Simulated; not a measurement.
## Magnetic state of Eu2BBrN2 from several starts

Wanted: the moments of Eu2BBrN2 and the energy of each order that was tried.

Method: PBEsol with U = 6 eV on Eu f; plane-wave spin-polarised DFT, collinear, default PAW files, self-consistent single point.

## 1. Set-up

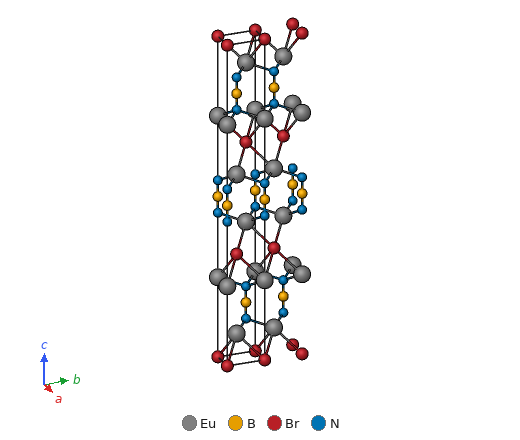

The starting structure, seen slightly off an axis (europium grey, boron orange, bromine red, nitrogen blue). 1×2×1 cells are drawn. This picture shows the conventional cell, with its axes. Bonds to atoms that aren't drawn are left out. Some periodic images of atoms are drawn too.

Coordinates:

```cif
data_structure
_symmetry_space_group_name_H-M 'P 1'
_symmetry_Int_Tables_number 1
_cell_length_a 9.2183
_cell_length_b 9.2183
_cell_length_c 9.2183
_cell_angle_alpha 25.440
_cell_angle_beta 25.440
_cell_angle_gamma 25.440
_cell_volume 127.24
loop_
_atom_site_label
_atom_site_type_symbol
_atom_site_fract_x
_atom_site_fract_y
_atom_site_fract_z
_atom_site_occupancy
Eu1 Eu 0.24817 0.24817 0.24817 1
Eu2 Eu 0.75183 0.75183 0.75183 1
B3 B 0.50000 0.50000 0.50000 1
Br4 Br 0.00000 0.00000 0.00000 1
N5 N 0.44936 0.44936 0.44936 1
N6 N 0.55064 0.55064 0.55064 1
```

## 2. Order 1, typed as ferro ++

The first start has every moment pointing the same way.

The input, input.yaml:

```yaml
crystal:
  lattice:
    - [2.0297721196, 1.1718894796, 8.9153820837]
    - [-2.0297721196, 1.1718894796, 8.9153820837]
    - [0.0, -2.3437789592, 8.9153820837]
  atoms:
    - { symbol: Eu, position: [0.248169, 0.248169, 0.248169], spin: 7.0 }
    - { symbol: Eu, position: [0.751831, 0.751831, 0.751831], spin: 7.0 }
    - { symbol: B, position: [0.5, 0.5, 0.5] }
    - { symbol: Br, position: [0.0, 0.0, 0.0] }
    - { symbol: "N", position: [0.44936, 0.44936, 0.44936] }
    - { symbol: "N", position: [0.55064, 0.55064, 0.55064] }
magnetization:
  spin_polarized: true
kpoints:
  mp_grid: { grid: [10, 10, 10] }
hamiltonian:
  xc: pbesol
  hubbard:
    sites: [{ species: Eu, l: f, u_eff: 6.0 }]
    projectors: ortho-atomic
scf:
  occupations: { method: fermi_dirac, width: 0.05 }
checkpoint:
  write: ground.run
  compress: false
  write_wavefunctions: false
  write_every: 100000
```

Command:

```bash
$ dft run input.yaml --threads 4 --pin off --max-ram 8192MiB --backend cpu --events-out ev --progress --plain --runs-dir out
```

Numbers of over 12 decimals in the logs are rounded to 6 here.

Output:

```text
basis.fft_grid_basis auto: the FFT boxes are laid along the combinations [[1, 0, -1], [0, 1, -1], [0, 0, 1]] of the cell's own vectors, 4.060, 4.060 and 9.218 Å long. The dense box has 30×30×64 points. Along the cell's own vectors, as sized, it would have 64×64×64, 4.55 times as many. Of the 12 symmetry operations that the crystal satisfies within crystal.symmetry.tolerance (time reversal apart; of a slab, those that [...]
Engine: dft, x86_64-unknown-linux-gnu
Pseudopotentials: kind: paw
Pseudopotential: Eu, paw, valence charge 17, recommended cutoff 420 eV (normal), Eu.paw
Pseudopotential: B, paw, valence charge 3, recommended cutoff 420 eV (normal), B.paw
Pseudopotential: Br, paw, valence charge 7, recommended cutoff 420 eV (normal), Br.paw
Pseudopotential: N, paw, valence charge 5, recommended cutoff 420 eV (normal), N.paw
Functional definition: PBEsol
  exchange = pbesol_x
  correlation = pbesol_c
Crystal: 6 atoms, lattice volume = 127.240 Å³
Basis set: ecut = 420 eV, 2501 PW (Γ), FFT grids on a1−a3, a2−a3, a3
Bands: 45, of which v1, the nominal top of the filled ones, is band 27 counted from 1 (26 counted from 0)
Symmetry: 12 space group operations
Space group: R-3m (ITA 166), of the structure as read, at distance tolerance 5.0e-5 Å
Magnetic group: BNS 166.97 (UNI 1327), of the structure as read, at distance tolerance 5.0e-5 Å
k-points: 116 of 1000
Non-local potential: Eu, projectors of the file, l = 0: 3, l = 1: 2, l = 2: 2, l = 3: 3
Non-local potential: B, projectors of the file, l = 0: 2, l = 1: 2, l = 2: 1
Non-local potential: Br, projectors of the file, l = 0: 2, l = 1: 2, l = 2: 2
Non-local potential: N, projectors of the file, l = 0: 2, l = 1: 2, l = 2: 1
PAW form: soft (Blöchl's): semilocal exchange-correlation on the pseudo side does not see the compensation charge
PAW frozen core: Eu, regenerated for the run's functional, and the local potential with it (the file was generated under x = pbe(κ = 0.804, μ = 0.219515), c = pbe(β = 0.066725))
PAW frozen core: B, regenerated for the run's functional, and the local potential with it (the file was generated under x = pbe(κ = 0.804, μ = 0.219515), c = pbe(β = 0.066725))
PAW frozen core: Br, regenerated for the run's functional, and the local potential with it (the file was generated under x = pbe(κ = 0.804, μ = 0.219515), c = pbe(β = 0.066725))
PAW frozen core: N, regenerated for the run's functional, and the local potential with it (the file was generated under x = pbe(κ = 0.804, μ = 0.219515), c = pbe(β = 0.066725))
PAW one-centre angular grid: Eu, 590 points (default); XC on 64 Gauss nodes
PAW one-centre angular grid: B, 110 points (default); XC on 64 Gauss nodes
PAW one-centre angular grid: Br, 110 points (default); XC on 64 Gauss nodes
PAW one-centre angular grid: N, 110 points (default); XC on 64 Gauss nodes
Initial density: superposition of atomic densities (chi_scale 0.1, normalization cell, long waves kept (reshape's long-wave potential 0.38 eV rms))
Initial wavefunctions: pseudopotential atomic-orbital guess
Functional: x = pbesol(κ = 0.804, μ = 0.123457), c = pbesol(β = 0.046)
SCF iter   1: F=—  HF=-20984.585143 eV  |F-HF|=—  |Δ(HF+E_count)|=         —  Δρ=7.08e-2 (↑7.08e-2 ↓5.44e-2)  dr2=2.26e1  dr2_m=1.14e0  M=13.958 μB ∫|m|=14.044 μB  β_m=0.30  ethr=3.10e-3  ⟨swp⟩=6.1  Hψ=44569  notcnv=0  defer=311
preconditioner: auto → Kerker (q_TF=auto, 2.365 Å⁻¹)  [metal: Δε(μ)=0.008 eV  Ē_g=14.567 eV  σ=0.050 eV  W_gap=0.04  n_scr=30 (ndim 8)  ℏωp=23.3 eV  f_vac=0.000  D(μ)=0.52/eV (n_scr^D=2)]
spin=Collinear: Kerker preconditioning applied to the charge; magnetization (m = ρ↑ − ρ↓) channel mixes plain (no charge-response kernel on spin).
SCF iter   2: F=—  HF=-20983.059509 eV  |F-HF|=—  |Δ(HF+E_count)|=    1.53e0  Δρ=4.38e-2 (↑4.38e-2 ↓3.30e-2)  dr2=1.02e1  dr2_m=5.12e-1  M=13.994 μB ∫|m|=14.106 μB  β_m=0.50  ethr=3.10e-3  ⟨swp⟩=3.5  Hψ=25822  notcnv=0
SCF iter   3: F=—  HF=-20983.180220 eV  |F-HF|=—  |Δ(HF+E_count)|=   1.21e-1  Δρ=1.66e-2 (↑1.66e-2 ↓1.18e-2)  dr2=2.32e0  dr2_m=4.26e-2  M=14.000 μB ∫|m|=14.208 μB  β_m=0.69  ethr=3.10e-3  ⟨swp⟩=3.6  Hψ=27611  notcnv=0
SCF iter   4: F=—  HF=-20982.903854 eV  |F-HF|=—  |Δ(HF+E_count)|=   2.76e-1  Δρ=6.91e-3 (↑6.91e-3 ↓4.97e-3)  dr2=6.02e-1  dr2_m=9.48e-3  M=14.000 μB ∫|m|=14.238 μB  β_m=0.80  ethr=3.10e-3  ⟨swp⟩=5.7  Hψ=30392  notcnv=0  defer=13
SCF iter   5: F=—  HF=-20982.852059 eV  |F-HF|=—  |Δ(HF+E_count)|=   5.18e-2  Δρ=3.10e-3 (↑3.10e-3 ↓3.04e-3)  dr2=2.90e-1  dr2_m=6.50e-4  M=14.000 μB ∫|m|=14.246 μB  β_m=0.87  ethr=1.11e-3  ⟨swp⟩=3.6  Hψ=20186  notcnv=0  defer=10
SCF iter   6: F=—  HF=-20982.828330 eV  |F-HF|=—  |Δ(HF+E_count)|=   2.37e-2  Δρ=3.11e-3 (↑3.11e-3 ↓1.98e-3)  dr2=1.21e-1  dr2_m=1.19e-3  M=14.000 μB ∫|m|=14.243 μB  β_m=0.84  ethr=5.38e-4  ⟨swp⟩=5.3  Hψ=23756  notcnv=0  defer=24
SCF iter   7: F=—  HF=-20982.799122 eV  |F-HF|=—  |Δ(HF+E_count)|=   2.92e-2  Δρ=1.01e-3 (↑1.01e-3 ↓9.78e-4)  dr2=3.72e-2  dr2_m=2.78e-5  M=14.000 μB ∫|m|=14.249 μB  β_m=0.92  ethr=2.23e-4  ⟨swp⟩=4.8  Hψ=23328  notcnv=0  defer=12
SCF iter   8: F=—  HF=-20982.794603 eV  |F-HF|=—  |Δ(HF+E_count)|=   4.52e-3  Δρ=4.76e-4 (↑4.76e-4 ↓4.45e-4)  dr2=4.36e-3  dr2_m=9.43e-6  M=14.000 μB ∫|m|=14.250 μB  β_m=0.96  ethr=6.88e-5  ⟨swp⟩=4.8  Hψ=23675  notcnv=0  defer=15
SCF iter   9: F=—  HF=-20982.798712 eV  |F-HF|=—  |Δ(HF+E_count)|=   4.11e-3  Δρ=8.49e-4 (↑8.49e-4 ↓2.04e-4)  dr2=1.39e-3  dr2_m=1.87e-4  M=14.000 μB ∫|m|=14.247 μB  β_m=0.98  ethr=8.07e-6  ⟨swp⟩=2.8  Hψ=19261  notcnv=0  defer=4
SCF iter  10: F=—  HF=-20982.799275 eV  |F-HF|=—  |Δ(HF+E_count)|=   5.64e-4  Δρ=1.96e-4 (↑1.96e-4 ↓1.89e-4)  dr2=2.31e-4  dr2_m=4.60e-6  M=14.000 μB ∫|m|=14.248 μB  β_m=0.96  ethr=2.57e-6  ⟨swp⟩=2.7  Hψ=20557  notcnv=0  defer=3
SCF iter  11: F=—  HF=-20982.799349 eV  |F-HF|=—  |Δ(HF+E_count)|=   7.31e-5  Δρ=1.38e-4 (↑1.38e-4 ↓5.04e-5)  dr2=4.05e-5  dr2_m=4.53e-6  M=14.000 μB ∫|m|=14.249 μB  β_m=0.98  ethr=4.28e-7  ⟨swp⟩=2.1  Hψ=14412  notcnv=0  defer=2
Initial density: handed on by an earlier stage of this run
iter 1 solved again at ethr=8.26e-8 eV; its pass at ethr=1.85e-6 eV (dr2=4.46e-5 eV) is discarded
SCF iter   1: F=—  HF=-20982.799409 eV  |F-HF|=—  |Δ(HF+E_count)|=         —  Δρ=5.62e-5 (↑5.62e-5 ↓4.94e-5)  dr2=2.65e-5  dr2_m=1.28e-7  M=14.000 μB ∫|m|=14.249 μB  ethr=8.26e-8  ⟨swp⟩=3.0  Hψ=86526  notcnv=0
iteration 1: the SCF starts in the orbital order of the open f shells that the search before it chose, by its bands or by converging an SCF in each of two, with that order's moments; no other order was found more than 0.2 meV higher (one found slightly lower counts as degenerate)
preconditioner: auto → Resta (q_TF=auto, 2.365 Å⁻¹)  ε∞=3.8  [insulator: Δε(μ)=1.472 eV  Ē_g=13.888 eV  σ=0.050 eV  W_gap=1.00  n_scr=30 (ndim 8)  ℏωp=23.3 eV  f_vac=0.034  D(μ)=0.00/eV (n_scr^D=0)  ε∞_Penn≈3.8]
spin=Collinear: Resta preconditioning applied to the charge; magnetization (m = ρ↑ − ρ↓) channel mixes plain (no charge-response kernel on spin).
SCF iter   2: F=—  HF=-20982.799433 eV  |F-HF|=—  |Δ(HF+E_count)|=   2.33e-5  Δρ=5.98e-5 (↑5.98e-5 ↓4.94e-5)  dr2=3.17e-5  dr2_m=4.37e-7  M=14.000 μB ∫|m|=14.249 μB  β_m=0.30  ethr=4.90e-8  ⟨swp⟩=2.0  Hψ=18281  notcnv=0
SCF iter   3: F=—  HF=-20982.799427 eV  |F-HF|=—  |Δ(HF+E_count)|=   5.90e-6  Δρ=2.39e-5 (↑2.39e-5 ↓2.01e-5)  dr2=8.46e-6  dr2_m=7.79e-8  M=14.000 μB ∫|m|=14.249 μB  β_m=0.41  ethr=4.90e-8  ⟨swp⟩=2.0  Hψ=11737  notcnv=0
SCF iter   4: F=—  HF=-20982.799425 eV  |F-HF|=—  |Δ(HF+E_count)|=   1.97e-6  Δρ=8.58e-6 (↑8.58e-6 ↓6.24e-6)  dr2=6.17e-7  dr2_m=1.25e-8  M=14.000 μB ∫|m|=14.249 μB  β_m=0.50  ethr=1.57e-8  ⟨swp⟩=2.1  Hψ=12140  notcnv=0
SCF iter   5: F=-20982.799425 eV  HF=-20982.799425 eV  |F-HF|=3.12e-8  |Δ(HF+E_count)|=   1.47e-7  Δρ=3.68e-6 (↑3.68e-6 ↓2.78e-6)  dr2=7.08e-8  dr2_m=1.19e-9  M=14.000 μB ∫|m|=14.249 μB  ethr=1.85e-10  ⟨swp⟩=4.7  Hψ=39017  notcnv=0
SCF 1 converged in 5 iterations: F = -20982.799425 eV  dr2 = 7.08e-8
  greatest PAW one-centre occupation: 1.000 electrons in one spin orbital (limit 2), on the Eu atom at site 1 (counted from 0), in its partial waves of l = 0
SCF converged after 16 iterations (11 of them in the search for the orbital order of the open f shells)
Magnetization: 14.0000 μB (34.0000 up, 20.0000 down)
Absolute magnetization: 14.2486 μB (∫|ρ↑−ρ↓|, with the PAW one-centre terms)
Spin contamination: 0.0160 ħ² per cell (⟨S²⟩ above its minimum at these occupations)
Per-site moments (μB) at R_I (Å): [(6.730459, 1.025016), (6.730459, 1.025016), (-0.00212925, 0.558700), (-0.014257, 1.348172), (-0.030977, 0.558700), (-0.030977, 0.558700)]
Free energy (F): -20982.799425 eV
Harris-Foulkes:  -20982.799425 eV  (|F-HF|=3.12e-8)
Internal energy: -20982.799425 eV  (E = F + TS)
E sigma→0 (E₀):  -20982.799425 eV
Entropy (-TS):   -0.000000 eV (-0.000 meV/atom)
Fermi energy:    8.393371 eV
--- Per-component energies (eV) ---
  E_band       = -95.866246
  E_kinetic    = 1141.175995
  E_local      = -5216.814210  (includes V_loc(G=0)·N_el)
  E_nonlocal   = 1145.296168
  E_hartree    = 2041.810155
  E_xc         = -761.585148
  E_vxc        = -694.896349  (∫ρ·V_xc dr)
  E_hubbard    = 0.360802  (on-site DFT+U / exact-exchange correction)
  E_vhub       = -41.099427  (the Hubbard potential's part of the band-sum identity)
  E_paw        = -15107.506177  (= ΣΔE_a)
  E_vpaw       = -513.143905  (= ΣTr[D̂ρ^β])
  E_aug_tail   = 0.000182  (compensation charges beyond the density's cutoff)
  E_ewald      = -4226.874032
  E_core_change = 1.336841  (= ΣΔE_core)
  E_smearing   = -0.000000  (= −TS)
  E_closure    = -0.000000  (closes the sum)
  Σ components = -20982.799425   (vs F -20982.799425, Δ=0.00e0)
--- Band table (eV; the first three rows and the last of 232) ---
  k-point 0 ↑: bands = [... 23 lower, 6.9995, 7.0281, 7.0391, 7.0391, 7.1399, 7.1401, 7.2100, 7.2100, ... 14 higher]
  k-point 1 ↑: bands = [... 23 lower, 6.9982, 7.0074, 7.0376, 7.0876, 7.0971, 7.1309, 7.1682, 7.2251, ... 14 higher]
  k-point 2 ↑: bands = [... 23 lower, 6.9917, 7.0061, 7.0285, 7.0599, 7.1134, 7.1193, 7.1500, 7.1612, ... 14 higher]
  k-point 115 ↓: bands = [... 23 lower, 12.1193, 12.1193, 13.1594, 13.1594, 13.2350, 13.3525, 13.3525, 15.6793, ... 14 higher]
Occupation matrices written to <dir>
```

Wall time 41 s (4 threads of AMD EPYC 7R13 (Zen 3), shared host); peak memory 1.4 GiB; 2.5 min of CPU time.

The column dr2 measures how far the density is from self-consistency, as an energy; F and HF (Harris–Foulkes) agree once it is small.

Site moment by atom:

```csv
atom,site moment (μB)
Eu1,6.73
Eu2,6.73
B3,0.00
Br4,-0.01
N5,-0.03
N6,-0.03
```

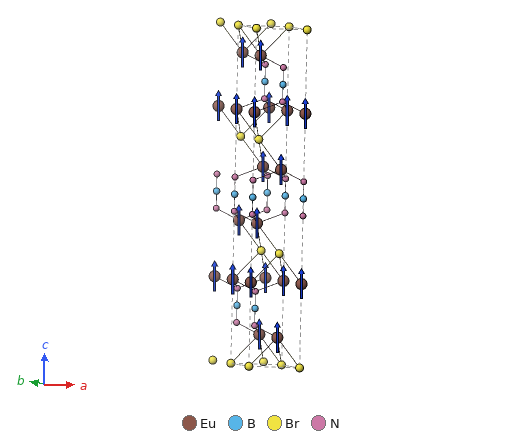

Site moment as arrows, the longest 6.73 μB. Up and down stand for the sign. Arrows give size and sign along the axis of quantisation, drawn up and down the page. Bonds to atoms that aren't drawn are left out. 1×2×1 conventional cells are drawn. Some periodic images of atoms are drawn too.

The run ends ferromagnetic, with moments up to 6.73 μB.

## 3. Start 2: antiferro q=(0,0,1/2) +−+−

Wavevectors q are in fractions of the reciprocal vectors of the first cell as typed.

Now an order with opposed moments, at the same cutoff and smearing.

This order needs a doubled cell of 12 atoms.

input.yaml, the sections that differ from step 2:

```yaml
crystal:
  lattice:
    - [2.0297721196, 1.1718894796, 8.9153820837]
    - [-2.0297721196, 1.1718894796, 8.9153820837]
    - [0.0, -4.6875579184, 17.8307641674]
  atoms:
    - { symbol: Eu, position: [0.248169, 0.248169, 0.1240845], spin: 7.0 }
    - { symbol: Eu, position: [0.248169, 0.248169, 0.6240845], spin: -7.0 }
    - { symbol: Eu, position: [0.751831, 0.751831, 0.3759155], spin: 7.0 }
    - { symbol: Eu, position: [0.751831, 0.751831, 0.8759155], spin: -7.0 }
    - { symbol: B, position: [0.5, 0.5, 0.25] }
    - { symbol: B, position: [0.5, 0.5, 0.75] }
    - { symbol: Br, position: [0.0, 0.0, 0.0] }
    - { symbol: Br, position: [0.0, 0.0, 0.5] }
    - { symbol: "N", position: [0.44936, 0.44936, 0.22468] }
    - { symbol: "N", position: [0.44936, 0.44936, 0.72468] }
    - { symbol: "N", position: [0.55064, 0.55064, 0.27532] }
    - { symbol: "N", position: [0.55064, 0.55064, 0.77532] }
kpoints:
  mp_grid: { grid: [10, 10, 5] }
# magnetization, hamiltonian, scf, checkpoint: as in step 2
```

Output:

```text
basis.fft_grid_basis auto: the FFT boxes are laid along the combinations [[1, -1, 0], [0, 1, 0], [-1, -1, 1]] of the cell's own vectors, 4.060, 9.218 and 7.031 Å long. The dense box has 30×64×48 points. Along the cell's own vectors, as sized, it would have 64×64×125, 5.56 times as many. Of the 4 symmetry operations that the crystal satisfies within crystal.symmetry.tolerance (time reversal apart; of a slab, those tha [...]
Engine: dft, x86_64-unknown-linux-gnu
Pseudopotentials: kind: paw
Pseudopotential: Eu, paw, valence charge 17, recommended cutoff 420 eV (normal), Eu.paw
Pseudopotential: B, paw, valence charge 3, recommended cutoff 420 eV (normal), B.paw
Pseudopotential: Br, paw, valence charge 7, recommended cutoff 420 eV (normal), Br.paw
Pseudopotential: N, paw, valence charge 5, recommended cutoff 420 eV (normal), N.paw
Functional definition: PBEsol
  exchange = pbesol_x
  correlation = pbesol_c
Crystal: 12 atoms, lattice volume = 254.481 Å³
Basis set: ecut = 420 eV, 5009 PW (Γ), FFT grids on a1−a2, a2, −a1−a2+a3
Bands: 86, of which v1, the nominal top of the filled ones, is band 54 counted from 1 (53 counted from 0)
Symmetry: 4 space group operations
Space group: C2/m (ITA 12), of the structure as read, at distance tolerance 6.3e-5 Å
Magnetic group: BNS 12.63 (UNI 70), of the structure as read, at distance tolerance 6.3e-5 Å
k-points: 141 of 500
Non-local potential: Eu, projectors of the file, l = 0: 3, l = 1: 2, l = 2: 2, l = 3: 3
Non-local potential: B, projectors of the file, l = 0: 2, l = 1: 2, l = 2: 1
Non-local potential: Br, projectors of the file, l = 0: 2, l = 1: 2, l = 2: 2
Non-local potential: N, projectors of the file, l = 0: 2, l = 1: 2, l = 2: 1
PAW form: soft (Blöchl's): semilocal exchange-correlation on the pseudo side does not see the compensation charge
PAW frozen core: Eu, regenerated for the run's functional, and the local potential with it (the file was generated under x = pbe(κ = 0.804, μ = 0.219515), c = pbe(β = 0.066725))
PAW frozen core: B, regenerated for the run's functional, and the local potential with it (the file was generated under x = pbe(κ = 0.804, μ = 0.219515), c = pbe(β = 0.066725))
PAW frozen core: Br, regenerated for the run's functional, and the local potential with it (the file was generated under x = pbe(κ = 0.804, μ = 0.219515), c = pbe(β = 0.066725))
PAW frozen core: N, regenerated for the run's functional, and the local potential with it (the file was generated under x = pbe(κ = 0.804, μ = 0.219515), c = pbe(β = 0.066725))
PAW one-centre angular grid: Eu, 590 points (default); XC on 64 Gauss nodes
PAW one-centre angular grid: B, 110 points (default); XC on 64 Gauss nodes
PAW one-centre angular grid: Br, 110 points (default); XC on 64 Gauss nodes
PAW one-centre angular grid: N, 110 points (default); XC on 64 Gauss nodes
[...]
SCF iter   7: F=—  HF=-41965.576369 eV  |F-HF|=—  |Δ(HF+E_count)|=   5.44e-2  Δρ=1.06e-3 (↑1.06e-3 ↓1.06e-3)  dr2=7.66e-2  dr2_m=5.90e-5  M=-0.000 μB ∫|m|=28.325 μB  β_m=0.92  ethr=2.30e-4  ⟨swp⟩=7.5  Hψ=55433  notcnv=0  defer=360
SCF iter   8: F=—  HF=-41965.574175 eV  |F-HF|=—  |Δ(HF+E_count)|=   2.19e-3  Δρ=5.68e-4 (↑5.68e-4 ↓5.42e-4)  dr2=9.54e-3  dr2_m=4.40e-5  M=0.000 μB ∫|m|=28.316 μB  β_m=0.96  ethr=7.09e-5  ⟨swp⟩=7.0  Hψ=56984  notcnv=0  defer=220
SCF iter   9: F=—  HF=-41965.583732 eV  |F-HF|=—  |Δ(HF+E_count)|=   9.56e-3  Δρ=5.97e-4 (↑5.97e-4 ↓4.60e-4)  dr2=2.53e-3  dr2_m=2.52e-4  M=-0.000 μB ∫|m|=28.303 μB  β_m=0.98  ethr=8.83e-6  ⟨swp⟩=4.7  Hψ=48810  notcnv=0  defer=122
SCF iter  10: F=—  HF=-41965.586154 eV  |F-HF|=—  |Δ(HF+E_count)|=   2.42e-3  Δρ=4.01e-4 (↑2.30e-4 ↓4.01e-4)  dr2=7.87e-4  dr2_m=1.03e-4  M=0.000 μB ∫|m|=28.295 μB  β_m=0.99  ethr=2.34e-6  ⟨swp⟩=3.3  Hψ=46379  notcnv=0  defer=63
SCF iter  11: F=—  HF=-41965.586519 eV  |F-HF|=—  |Δ(HF+E_count)|=   3.65e-4  Δρ=2.55e-4 (↑1.70e-4 ↓2.55e-4)  dr2=2.32e-4  dr2_m=4.81e-5  M=-0.000 μB ∫|m|=28.295 μB  β_m=0.76  ethr=7.28e-7  ⟨swp⟩=3.2  Hψ=45863  notcnv=0  defer=49
Initial density: handed on by an earlier stage of this run
iter 1 solved again at ethr=2.27e-7 eV; its pass at ethr=9.26e-7 eV (dr2=2.45e-4 eV) is discarded
SCF iter   1: F=—  HF=-41965.586630 eV  |F-HF|=—  |Δ(HF+E_count)|=         —  Δρ=2.50e-4 (↑2.50e-4 ↓1.80e-4)  dr2=2.58e-4  dr2_m=4.76e-5  M=-0.000 μB ∫|m|=28.293 μB  ethr=2.27e-7  ⟨swp⟩=8.0  Hψ=212916  notcnv=0  defer=8
iteration 1: the SCF starts in the orbital order of the open f shells that the search before it chose, by its bands or by converging an SCF in each of two, with that order's moments; no other order was found more than 0.2 meV higher (one found slightly lower counts as degenerate)
preconditioner: auto → Resta (q_TF=auto, 2.365 Å⁻¹)  ε∞=4.1  [insulator: Δε(μ)=1.682 eV  Ē_g=13.209 eV  σ=0.050 eV  W_gap=1.00  n_scr=54 (ndim 8)  ℏωp=23.3 eV  f_vac=0.034  D(μ)=0.00/eV (n_scr^D=0)  ε∞_Penn≈4.1]
spin=Collinear: Resta preconditioning applied to the charge; magnetization (m = ρ↑ − ρ↓) channel mixes plain (no charge-response kernel on spin).
SCF iter   2: F=—  HF=-41965.587109 eV  |F-HF|=—  |Δ(HF+E_count)|=         —  Δρ=4.84e-4 (↑4.84e-4 ↓3.68e-4)  dr2=1.18e-3  dr2_m=1.49e-4  M=0.000 μB ∫|m|=28.294 μB  β_m=0.30  ethr=2.27e-7  ⟨swp⟩=3.4  Hψ=50214  notcnv=0  defer=4
Mixer restart at iter 2: flushing history
SCF iter   3: F=—  HF=-41965.586529 eV  |F-HF|=—  |Δ(HF+E_count)|=   5.80e-4  Δρ=1.36e-4 (↑1.36e-4 ↓1.09e-4)  dr2=1.48e-4  dr2_m=8.20e-6  M=0.000 μB ∫|m|=28.294 μB  β_m=0.35  ethr=2.27e-7  ⟨swp⟩=2.6  Hψ=48524  notcnv=0  defer=38
SCF iter   4: F=—  HF=-41965.586474 eV  |F-HF|=—  |Δ(HF+E_count)|=   5.45e-5  Δρ=2.42e-5 (↑1.90e-5 ↓2.42e-5)  dr2=1.12e-5  dr2_m=1.32e-7  M=0.000 μB ∫|m|=28.294 μB  β_m=0.59  ethr=1.37e-7  ⟨swp⟩=2.4  Hψ=40626  notcnv=0  defer=76
SCF iter   5: F=—  HF=-41965.586469 eV  |F-HF|=—  |Δ(HF+E_count)|=   4.94e-6  Δρ=9.00e-6 (↑9.00e-6 ↓7.28e-6)  dr2=4.26e-7  dr2_m=5.94e-8  M=0.000 μB ∫|m|=28.294 μB  β_m=0.80  ethr=1.04e-8  ⟨swp⟩=2.0  Hψ=38791  notcnv=0  defer=86
SCF iter   6: F=—  HF=-41965.586469 eV  |F-HF|=—  |Δ(HF+E_count)|=   2.49e-7  Δρ=6.96e-6 (↑6.96e-6 ↓5.63e-6)  dr2=3.63e-7  dr2_m=7.31e-9  M=0.000 μB ∫|m|=28.294 μB  β_m=0.73  ethr=3.94e-10  ⟨swp⟩=2.0  Hψ=40291  notcnv=0  defer=85
Error: SIGTERM received: cancelled by the caller after 6 completed SCF iterations
```

The job ended after 5 min (4 threads; peak memory 4.7 GiB).

The run was cut off at its time limit.

The program's message: “Error: SIGTERM received: cancelled by the caller after 6 completed SCF iterations”

(Continued in part 2 of 2.)

[Logs and program files are shortened in this print: banners, set-up blocks, solver, clock and traceback lines can be left out without a mark of their own.]

[Logs are printed without paths, hosts, clocks, repeated set-up lines and the standing remarks that a program may print on its own settings, such as how far it seeks lower states.]

[Hosts, paths, dates, database ids (printed as entryN), source tags and the programs' standing remarks are cut or masked in the printed files.]

[Where a cell is said to come from a database of computed structures, the database is the Materials Project.]
